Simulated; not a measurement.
# Atoms in LaIn₃

LaIn₃, cubic, space group Pm3̄m (No. 221); a = 4.767 Å. The picture shows the structure after relaxing cell and atoms with r²SCAN.

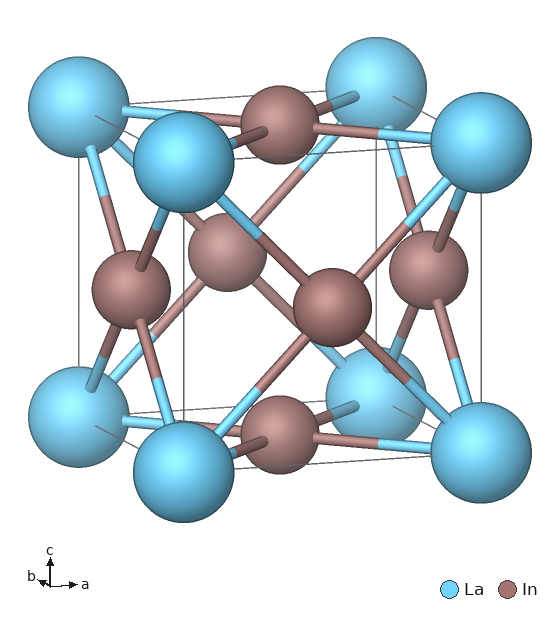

The frame is the conventional cell.

Each La has twelve In neighbours, 3.37 Å away, at the corners of a regular cuboctahedron. Each In has four La neighbours, 3.37 Å away, in a flat square.

With 1 formula unit in a cell of 108.4 Å³ the density is 7.41 g/cm³.

Cost of the run (cell relaxation, r2SCAN, LaIn3, 4 atoms, k-mesh 8×8×8, cutoff 500 eV): 2.1 min of wall time on 1 thread of Arm Neoverse N1, shared host.
